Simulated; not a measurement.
# Al2F2H2S: a spread of methods and bases

Aim: run Al2F2H2S under a spread of inputs, and see what each costs and gives.

Program: an electronic-structure code, Gaussian basis. Level of theory: the settings change from run to run. These are calculated values, not measurements.

## Step 1: The relaxed structure

The geometry comes from an earlier relaxation with PBE0-D4 in a triple-zeta def2 set; it is a stationary point, not always the lowest conformer.

SMILES `[F][Al]([F])[S][AlH2]`, 7 atoms, charge 0, spin multiplicity 1.

Atoms are counted from 1 here; the program's logs count them from 0.

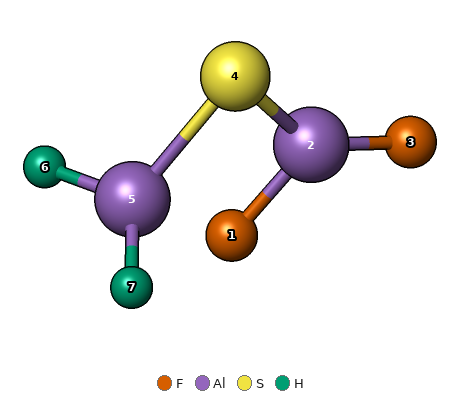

The geometry (fluorine orange, aluminium purple, sulfur yellow, hydrogen teal); atoms are numbered from 1 in the order of the file.

## Step 2: wB97M-V/cc-pVTZ

Options: charge +1, multiplicity 2.

Contents of in.yaml:

```yaml
crystal:
  periodic: [false, false, false]
  atoms:
    - {symbol: F, position_ang: [0.390829, -0.718030, 0.874585]}
    - {symbol: Al, position_ang: [0.291860, -1.282753, -0.757261]}
    - {symbol: F, position_ang: [0.749911, -2.825340, -1.001760]}
    - {symbol: S, position_ang: [-0.429245, 0.430939, -1.713170]}
    - {symbol: Al, position_ang: [-0.271093, 1.117642, 0.489565]}
    - {symbol: H, position_ang: [-1.648693, 1.178844, 1.258251]}
    - {symbol: H, position_ang: [0.977830, 2.030699, 0.804089]}
basis:
  gaussian: {orbitals: cc-pVTZ}
total_charge: 1
magnetization: {spin_polarized: true, initial_magnetization: 1}
hamiltonian: {xc: {name: wB97M-V}}
output: {forces: true}
```

Run with:

```
$ dft run in.yaml --threads 2 --pin off --events-out ev --progress --plain --max-ram 4352MiB
```

The log of the run (excerpt; [...] marks lines left out):

```text
Functional definition: wB97M-V
  name "wB97M-V"
  cite "Mardirossian & Head-Gordon, J. Chem. Phys. 144, 214110 (2016) doi:10.1063/1.4952647"
  cite "Becke, J. Chem. Phys. 107, 8554 (1997) doi:10.1063/1.475007"
  cite "Vydrov & Van Voorhis, J. Chem. Phys. 133, 244103 (2010) doi:10.1063/1.3521275"
  # Of w^i u^j: cxij and so on, Table III.
[...]
  gx(w, u) = 1 - cx + cx01*u + cx10*w
  gss(w, u) = css00 + css04*u^4 + css10*w + css20*w^2 + css43*w^4*u^3
  gos(w, u) = cos00 + cos10*w + (cos20 + cos21*u)*w^2 + (cos60 + cos61*u)*w^6
[...]
      + integral(e_c_pw_mod_opposite_spin*gos(b97_w_opposite, b97_u_opposite)) + vv10(b, c)
1233 factors; their error is unknown
267 factors; integrals over basis functions are off by at most 1.1e-5 eV
[...]
mean field -29492.44808209 eV, -1083.8274763176 hartree, gradient 3.8e-5 eV, S^2 0.758927; 4 other end points of the search recorded, 0 dependent functions left out
[...]
reference -29492.44814331 eV, -1083.8274785674 hartree; 31, 30 occupied and 159, 160 virtual orbitals, 1233 factors
Total energy: -29492.44814331 eV, -1083.8274785674 hartree
Atom 0 at     0.390829    -0.718030     0.874585 Å, force    -0.217787     0.495993    -0.329405 eV/Å
Atom 1 at     0.291860    -1.282753    -0.757261 Å, force     0.975843    -2.501241     0.952093 eV/Å
Atom 2 at     0.749911    -2.825340    -1.001760 Å, force    -0.136050     0.333238    -0.161799 eV/Å
Atom 3 at    -0.429245     0.430939    -1.713170 Å, force    -0.662351     1.605249    -0.819643 eV/Å
Atom 4 at    -0.271093     1.117642     0.489565 Å, force     0.118516     0.129029     0.927693 eV/Å
Atom 5 at    -1.648693     1.178844     1.258251 Å, force    -0.148859    -0.066728    -0.265490 eV/Å
Atom 6 at     0.977830     2.030699     0.804089 Å, force     0.070689     0.004460    -0.303450 eV/Å
Dipole moment:    -0.212449     0.598916    -0.105291 e Å
```

It took 50 s on 2 threads of Arm Neoverse V1, shared host; peak memory 0.92 GiB.

Largest force 2.849 eV/Å, ⟨S²⟩ 0.759.

## Step 3: HF/def2-SVPD

Set apart from the defaults: the search for lower states set to light.

Changes to in.yaml since step 2:

```diff
@@ -11,6 +11,5 @@
 basis:
-  gaussian: {orbitals: cc-pVTZ}
-total_charge: 1
-magnetization: {spin_polarized: true, initial_magnetization: 1}
-hamiltonian: {xc: {name: wB97M-V}}
+  gaussian: {orbitals: def2-SVPD}
+hamiltonian: {xc: {name: HF}}
+scf: {lower_state_search: light}
 output: {forces: true}
```

The command is unchanged.

The log of the run (excerpt; [...] marks lines left out):

```text
Functional definition: HF
  name "HF"
  cite "Fock, Z. Phys. 61, 126 (1930) doi:10.1007/BF01340294"
  parent pbe
[...]
1269 factors; integrals over basis functions are off by at most 7.9e-4 eV
[...]
mean field -29421.99417134 eV, -1081.2383428529 hartree, gradient 2.3e-5 eV, S^2 0.000000; 0 other end points of the search recorded, 0 dependent functions left out
[...]
reference -29421.99417134 eV, -1081.2383428529 hartree; 31, 31 occupied and 106, 106 virtual orbitals, 1269 factors
Total energy: -29421.99417134 eV, -1081.2383428529 hartree
Atom 0 at     0.390829    -0.718030     0.874585 Å, force    -0.044810     0.086588    -0.097012 eV/Å
Atom 1 at     0.291860    -1.282753    -0.757261 Å, force     0.020170    -0.134264    -0.134933 eV/Å
Atom 2 at     0.749911    -2.825340    -1.001760 Å, force     0.087462    -0.282702    -0.024514 eV/Å
Atom 3 at    -0.429245     0.430939    -1.713170 Å, force    -0.011279    -0.034707    -0.130421 eV/Å
Atom 4 at    -0.271093     1.117642     0.489565 Å, force    -0.059485     0.396772     0.400370 eV/Å
Atom 5 at    -1.648693     1.178844     1.258251 Å, force     0.084681     0.010342    -0.020709 eV/Å
Atom 6 at     0.977830     2.030699     0.804089 Å, force    -0.076739    -0.042030     0.007219 eV/Å
Dipole moment:     0.083918    -0.236884     0.040969 e Å
```

Run time: 1.9 s. Hardware: 2 threads of Arm Neoverse V1, shared host; peak memory 0.29 GiB.

Largest force 0.567 eV/Å, dipole 1.22 D.

## Step 4: wB97/STO-3G

Set apart from the defaults: atoms shaken by 0.03 Å.

Contents of in.yaml:

```yaml
crystal:
  periodic: [false, false, false]
  atoms:
    - {symbol: F, position_ang: [0.344852, -0.729561, 0.851751]}
    - {symbol: Al, position_ang: [0.266990, -1.276894, -0.741171]}
    - {symbol: F, position_ang: [0.722932, -2.857068, -0.974852]}
    - {symbol: S, position_ang: [-0.429254, 0.457601, -1.718697]}
    - {symbol: Al, position_ang: [-0.195106, 1.112108, 0.502079]}
    - {symbol: H, position_ang: [-1.651557, 1.227770, 1.284484]}
    - {symbol: H, position_ang: [0.926671, 1.989751, 0.846468]}
basis:
  gaussian: {orbitals: STO-3G}
hamiltonian: {xc: {name: wB97}}
```

Launched as before.

The log of the run (excerpt; [...] marks lines left out):

```text
Functional definition: wB97
  name "wB97"
  cite "Chai & Head-Gordon, J. Chem. Phys. 128, 084106 (2008) doi:10.1063/1.2834918"
  cite "Becke, J. Chem. Phys. 107, 8554 (1997) doi:10.1063/1.475007"
[...]
  # The coefficients of nought are those of the uniform gas.
[...]
      + integral(e_c_pw_opposite_spin*poly(b97_u_opposite, 1, cos1, cos2, cos3, cos4))
464 factors; integrals over basis functions are off by at most 4.2e-5 eV
197 factors; integrals over basis functions are off by at most 1.8e-6 eV
[...]
mean field -29140.71230529 eV, -1070.9014249352 hartree, gradient 1.4e-5 eV, S^2 0.000000; 0 other end points of the search recorded, 0 dependent functions left out
reference -29140.71229976 eV, -1070.9014247318 hartree; 31, 31 occupied and 8, 8 virtual orbitals, 464 factors
Total energy: -29140.71229976 eV, -1070.9014247318 hartree
```

It took 1.8 s on 2 threads of Arm Neoverse V1, shared host.

## Step 5: SPW92/def2-TZVP

This run has a grid of angular degree 47.

Contents of in.yaml:

```yaml
crystal:
  periodic: [false, false, false]
  atoms:
    - {symbol: F, position_ang: [0.390829, -0.718030, 0.874585]}
    - {symbol: Al, position_ang: [0.291860, -1.282753, -0.757261]}
    - {symbol: F, position_ang: [0.749911, -2.825340, -1.001760]}
    - {symbol: S, position_ang: [-0.429245, 0.430939, -1.713170]}
    - {symbol: Al, position_ang: [-0.271093, 1.117642, 0.489565]}
    - {symbol: H, position_ang: [-1.648693, 1.178844, 1.258251]}
    - {symbol: H, position_ang: [0.977830, 2.030699, 0.804089]}
basis:
  gaussian: {orbitals: def2-TZVP, final_grid: {core_spheres: 20, valence_spheres: 16, degree: 47}}
hamiltonian: {xc: {name: SPW92}}
output: {forces: true}
```

Launched as before.

The log of the run (excerpt; [...] marks lines left out):

```text
Functional definition: SPW92
  name "SPW92"
  cite "Dirac, Proc. Camb. Phil. Soc. 26, 376 (1930) doi:10.1017/S0305004100016108"
  cite "Slater, Phys. Rev. 81, 385 (1951) doi:10.1103/PhysRev.81.385"
  cite "Perdew & Wang, Phys. Rev. B 45, 13244 (1992) doi:10.1103/PhysRevB.45.13244"
[...]
1179 factors; their error is unknown
[...]
mean field -29376.02776945 eV, -1079.5491087406 hartree, gradient 2.3e-5 eV, S^2 0.000000; 0 other end points of the search recorded, 0 dependent functions left out
[...]
reference -29376.02781444 eV, -1079.5491103938 hartree; 31, 31 occupied and 154, 154 virtual orbitals, 1179 factors
Total energy: -29376.02781444 eV, -1079.5491103938 hartree
Atom 0 at     0.390829    -0.718030     0.874585 Å, force    -0.032823     0.078273    -0.043216 eV/Å
Atom 1 at     0.291860    -1.282753    -0.757261 Å, force    -0.031304     0.107710     0.021193 eV/Å
Atom 2 at     0.749911    -2.825340    -1.001760 Å, force    -0.003268     0.020270     0.019086 eV/Å
Atom 3 at    -0.429245     0.430939    -1.713170 Å, force     0.020515    -0.018138     0.084555 eV/Å
Atom 4 at    -0.271093     1.117642     0.489565 Å, force     0.046725    -0.214924    -0.132817 eV/Å
Atom 5 at    -1.648693     1.178844     1.258251 Å, force    -0.104413    -0.020479     0.043661 eV/Å
Atom 6 at     0.977830     2.030699     0.804089 Å, force     0.104568     0.047286     0.007539 eV/Å
Dipole moment:     0.060916    -0.181839     0.011196 e Å
```

Run time: 3.2 s. Hardware: 2 threads of Arm Neoverse V1, shared host.

Largest force 0.257 eV/Å, dipole 0.92 D.

## Step 6: PBEsol/6-31++G**

This run has multiplicity 3.

Changes to in.yaml since step 5:

```diff
@@ -11,4 +11,5 @@
 basis:
-  gaussian: {orbitals: def2-TZVP, final_grid: {core_spheres: 20, valence_spheres: 16, degree: 47}}
-hamiltonian: {xc: {name: SPW92}}
+  gaussian: {orbitals: "6-31++G**"}
+magnetization: {spin_polarized: true, initial_magnetization: 2}
+hamiltonian: {xc: {name: PBEsol}}
 output: {forces: true}
```

The command is unchanged.

The log of the run (excerpt; [...] marks lines left out):

```text
Functional definition: PBEsol
  name "PBEsol"
  cite "Perdew et al., Phys. Rev. Lett. 100, 136406 (2008) doi:10.1103/PhysRevLett.100.136406"
  cite "Perdew, Burke & Ernzerhof, Phys. Rev. Lett. 77, 3865 (1996) doi:10.1103/PhysRevLett.77.3865"
  parent pbesol
[...]
1125 factors; their error is unknown
[...]
mean field -29419.51690000 eV, -1081.1473048104 hartree, gradient 2.1e-5 eV, S^2 2.004066; 6 other end points of the search recorded, 0 dependent functions left out
[...]
reference -29419.51697631 eV, -1081.1473076145 hartree; 32, 30 occupied and 87, 89 virtual orbitals, 1125 factors
Total energy: -29419.51697631 eV, -1081.1473076145 hartree
Atom 0 at     0.390829    -0.718030     0.874585 Å, force    -0.223970     1.392313     1.316590 eV/Å
Atom 1 at     0.291860    -1.282753    -0.757261 Å, force     0.887499    -2.583627     0.285666 eV/Å
Atom 2 at     0.749911    -2.825340    -1.001760 Å, force     0.554384    -1.856167    -0.275308 eV/Å
Atom 3 at    -0.429245     0.430939    -1.713170 Å, force    -1.395615     3.555264    -1.402255 eV/Å
Atom 4 at    -0.271093     1.117642     0.489565 Å, force     0.342800    -1.081386    -0.045769 eV/Å
Atom 5 at    -1.648693     1.178844     1.258251 Å, force    -0.410585     0.180413     0.117257 eV/Å
Atom 6 at     0.977830     2.030699     0.804089 Å, force     0.245487     0.393191     0.003820 eV/Å
Dipole moment:    -0.255808     0.884717     0.180197 e Å
```

Run time: 14 s. Hardware: 2 threads of Arm Neoverse V1, shared host; peak memory 0.3 GiB.

Largest force 4.069 eV/Å, dipole 4.51 D, ⟨S²⟩ 2.004.

## Step 7: wB97/def2-mTZVP

Options: density fitting with def2-universal-jkfit.

Changes to in.yaml since step 6:

```diff
@@ -11,5 +11,3 @@
 basis:
-  gaussian: {orbitals: "6-31++G**"}
-magnetization: {spin_polarized: true, initial_magnetization: 2}
-hamiltonian: {xc: {name: PBEsol}}
-output: {forces: true}
+  gaussian: {orbitals: def2-mTZVP, fitting: {mean_field: def2-universal-jkfit}}
+hamiltonian: {xc: {name: wB97}}
```

The command is unchanged.

The log of the run (excerpt; [...] marks lines left out):

```text
Functional definition: wB97
  name "wB97"
  cite "Chai & Head-Gordon, J. Chem. Phys. 128, 084106 (2008) doi:10.1063/1.2834918"
  cite "Becke, J. Chem. Phys. 107, 8554 (1997) doi:10.1063/1.475007"
[...]
  # The coefficients of nought are those of the uniform gas.
[...]
      + integral(e_c_pw_opposite_spin*poly(b97_u_opposite, 1, cos1, cos2, cos3, cos4))
574 factors; integrals over basis functions are off by at most 1.6e0 eV
574 factors; integrals over basis functions are off by at most 4.8e-6 eV
[...]
mean field -29503.10041903 eV, -1084.2189424798 hartree, gradient 4.8e-5 eV, S^2 0.000000; 0 other end points of the search recorded, 0 dependent functions left out
reference -29503.10040678 eV, -1084.2189420295 hartree; 31, 31 occupied and 79, 79 virtual orbitals, 574 factors
Total energy: -29503.10040678 eV, -1084.2189420295 hartree
```

Wall time 4.4 s (2 threads of Arm Neoverse V1, shared host); peak memory 0.25 GiB.

## Step 8: rPW86-PBE/ANO-RCC-VTZP

Changes to in.yaml since step 7:

```diff
@@ -11,3 +11,3 @@
 basis:
-  gaussian: {orbitals: def2-mTZVP, fitting: {mean_field: def2-universal-jkfit}}
-hamiltonian: {xc: {name: wB97}}
+  gaussian: {orbitals: ANO-RCC-VTZP}
+hamiltonian: {xc: {name: rPW86-PBE}}
```

Same command.

The log of the run:

```text
Functional definition: rPW86-PBE
  name "rPW86-PBE"
  cite "Murray, Lee & Langreth, J. Chem. Theory Comput. 5, 2754 (2009) doi:10.1021/ct900365q"
  cite "Perdew, Burke & Ernzerhof, Phys. Rev. Lett. 77, 3865 (1996) doi:10.1103/PhysRevLett.77.3865"
  parent pbe
  exchange = rpw86_x
  correlation = pbe_c
1602 factors; their error is unknown
mean field evaluation 1: about -29591.4906 eV, gradient 6.1e1 eV
mean field evaluation 2: about -29571.1051 eV, gradient 1.3e2 eV
mean field evaluation 4: about -29597.6318 eV, gradient 7.7e0 eV
mean field evaluation 8: about -29597.7586 eV, gradient 1.8e-1 eV
mean field evaluation 16: about -29597.7124 eV, gradient 1.2e-4 eV
mean field -29597.71241381 eV, -1087.6958691574 hartree, gradient 5.3e-5 eV, S^2 0.000000; 0 other end points of the search recorded, 0 dependent functions left out
reference -29597.71256826 eV, -1087.6958748336 hartree; 31, 31 occupied and 159, 159 virtual orbitals, 1602 factors
Total energy: -29597.71256826 eV, -1087.6958748336 hartree
Relativity: scalar
```

Run time: 19 s. Hardware: 2 threads of Arm Neoverse V1, shared host; peak memory 0.38 GiB.

## Step 9: revPBE/aug-pcseg-2

Set apart from the defaults: D4 dispersion.

Changes to in.yaml since step 8:

```diff
@@ -11,3 +11,4 @@
 basis:
-  gaussian: {orbitals: ANO-RCC-VTZP}
-hamiltonian: {xc: {name: rPW86-PBE}}
+  gaussian: {orbitals: aug-pcseg-2}
+hamiltonian: {xc: {name: revPBE}, dispersion: d4}
+output: {forces: true}
```

Same command.

The log of the run (excerpt; [...] marks lines left out):

```text
Functional definition: revPBE
  name "revPBE"
  cite "Zhang & Yang, Phys. Rev. Lett. 80, 890 (1998) doi:10.1103/PhysRevLett.80.890"
  cite "Perdew, Burke & Ernzerhof, Phys. Rev. Lett. 77, 3865 (1996) doi:10.1103/PhysRevLett.77.3865"
[...]
1466 factors; their error is unknown
[...]
mean field -29498.76787457 eV, -1084.0597244075 hartree, gradient 5.5e-5 eV, S^2 0.000000; 0 other end points of the search recorded, 0 dependent functions left out
[...]
reference -29498.76796423 eV, -1084.0597277025 hartree; 31, 31 occupied and 257, 257 virtual orbitals, 1466 factors
Total energy: -29499.20838628 eV, -1084.0759129141 hartree
Atom 0 at     0.390829    -0.718030     0.874585 Å, force     0.114382    -0.053625     0.560797 eV/Å
Atom 1 at     0.291860    -1.282753    -0.757261 Å, force    -0.106270     0.220935    -0.200017 eV/Å
Atom 2 at     0.749911    -2.825340    -1.001760 Å, force     0.205063    -0.700597    -0.128258 eV/Å
Atom 3 at    -0.429245     0.430939    -1.713170 Å, force    -0.146239     0.243177    -0.389676 eV/Å
Atom 4 at    -0.271093     1.117642     0.489565 Å, force    -0.050583     0.195735     0.074695 eV/Å
Atom 5 at    -1.648693     1.178844     1.258251 Å, force    -0.114204     0.012808     0.059556 eV/Å
Atom 6 at     0.977830     2.030699     0.804089 Å, force     0.097850     0.081568     0.022903 eV/Å
Dipole moment:     0.072273    -0.214620     0.015390 e Å
```

Run time: 8.5 s. Hardware: 2 threads of Arm Neoverse V1, shared host; peak memory 0.47 GiB.

Largest force 0.741 eV/Å, dipole 1.09 D.

## Step 10: LC-wPBE/pcseg-2

Options: atoms shaken by 0.08 Å.

Contents of in.yaml:

```yaml
crystal:
  periodic: [false, false, false]
  atoms:
    - {symbol: F, position_ang: [0.403765, -0.749802, 0.875941]}
    - {symbol: Al, position_ang: [0.183132, -1.297748, -0.813538]}
    - {symbol: F, position_ang: [0.801391, -2.760076, -1.111624]}
    - {symbol: S, position_ang: [-0.355724, 0.510400, -1.741386]}
    - {symbol: Al, position_ang: [-0.379319, 1.042968, 0.528854]}
    - {symbol: H, position_ang: [-1.672376, 1.270618, 1.287883]}
    - {symbol: H, position_ang: [1.186937, 2.070762, 0.841457]}
basis:
  gaussian: {orbitals: pcseg-2}
hamiltonian: {xc: {name: LC-wPBE}}
```

Same command.

The log of the run (excerpt; [...] marks lines left out):

```text
Functional definition: LC-wPBE
  name "LC-wPBE"
  cite "Vydrov & Scuseria, J. Chem. Phys. 125, 234109 (2006) doi:10.1063/1.2409292"
  cite "Heyd & Scuseria, J. Chem. Phys. 120, 7274 (2004) doi:10.1063/1.1668634"
  cite "Ernzerhof & Perdew, J. Chem. Phys. 109, 3313 (1998) doi:10.1063/1.476928"
  cite "Perdew, Burke & Ernzerhof, Phys. Rev. Lett. 77, 3865 (1996) doi:10.1103/PhysRevLett.77.3865"
  parent pbe
[...]
1184 factors; their error is unknown
326 factors; integrals over basis functions are off by at most 1.6e-4 eV
[...]
mean field -29494.37027916 eV, -1083.8981157569 hartree, gradient 4.8e-5 eV, S^2 0.000000; 0 other end points of the search recorded, 0 dependent functions left out
reference -29494.37027917 eV, -1083.8981157572 hartree; 31, 31 occupied and 159, 159 virtual orbitals, 1184 factors
Total energy: -29494.37027917 eV, -1083.8981157572 hartree
```

It took 3.6 s on 2 threads of Arm Neoverse V1, shared host; peak memory 0.31 GiB.

## Step 11: All runs side by side

| level | charge | multiplicity | geometry | functions | energy (eV) | time |
| --- | --- | --- | --- | --- | --- | --- |
| wB97M-V/cc-pVTZ | 1 | 2 | relaxed | 190 | -29492.448 | 50 s |
| HF/def2-SVPD | 0 | 1 | relaxed | 137 | -29421.994 | 1.9 s |
| wB97/STO-3G | 0 | 1 | shaken | 39 | -29140.712 | 1.8 s |
| SPW92/def2-TZVP | 0 | 1 | relaxed | 185 | -29376.028 | 3.2 s |
| PBEsol/6-31++G** | 0 | 3 | relaxed | 119 | -29419.517 | 14 s |
| wB97/def2-mTZVP | 0 | 1 | relaxed | 110 | -29503.100 | 4.4 s |
| rPW86-PBE/ANO-RCC-VTZP | 0 | 1 | relaxed | 190 | -29597.713 | 19 s |
| revPBE/aug-pcseg-2 | 0 | 1 | relaxed | 288 | -29499.208 | 8.5 s |
| LC-wPBE/pcseg-2 | 0 | 1 | shaken | 190 | -29494.370 | 3.6 s |

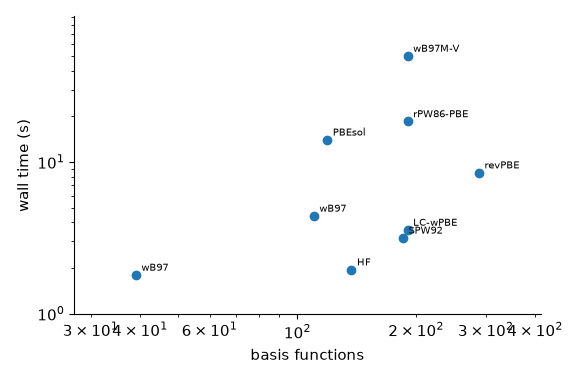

Wall time against the number of basis functions (shared host).

## Step 12: Outcome

| quantity | value |
| --- | --- |
| runs | 9 |
| quickest | wB97/STO-3G, 1.8 s |
| slowest | wB97M-V/cc-pVTZ, 50 s |
| spread of total energies, same state and geometry | 221.7 eV |
| dipole, same state and geometry | 0.92 to 1.22 D |

**Reading.** wB97M-V/cc-pVTZ took 28 times as long as wB97/STO-3G. The jobs differ in tasks and options as well as level. Total energies at one charge and spin differ by 222 eV between levels, so only differences within one level mean anything. Some of these runs are scalar-relativistic and others not, which shifts the totals of all-electron atoms past neon by eV; core potentials, where a basis has them, take the core out of the total altogether. At the PBE0-D4/def2-TZVP geometry and in the same state, runs without warnings or point charges leave forces up to 0.74 eV/Å (revPBE/aug-pcseg-2). At that geometry and state the dipole changes by 33 % between the lowest and highest value.
